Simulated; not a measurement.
# Rb₂V₃O₈ seen along its three axes

Rb₂V₃O₈ in the tetragonal space group P4bm; a = 8.849 Å and c = 5.617 Å. Cell and atoms were relaxed with PBEsol.

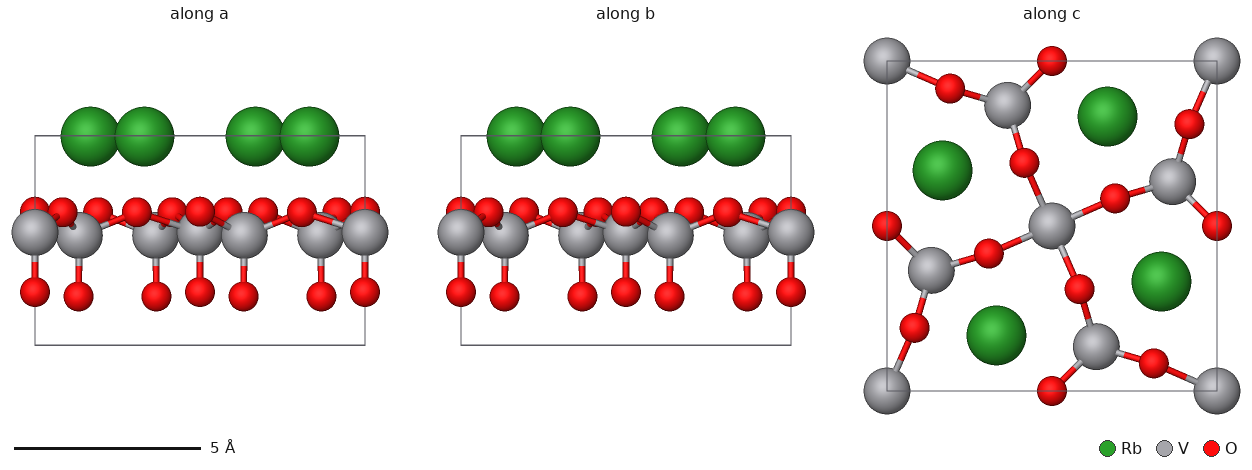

Down c the outline of the cell is a square, 8.85 Å on a side. The other two views show the cell's height c = 5.62 Å.

Atoms that lie behind one another merge in such a view: the 34 balls drawn show at 29 places down a, 29 places down b and 25 places down c.

Whether Rb₂V₃O₈ takes this structure at room conditions isn't tested here.

Run time: 4.7 min on 4 threads of Arm Neoverse V1, shared host (cell relaxation, PBEsol, spin-polarised, Rb2V3O8, 26 atoms, k-mesh 3×3×5, cutoff 420 eV).
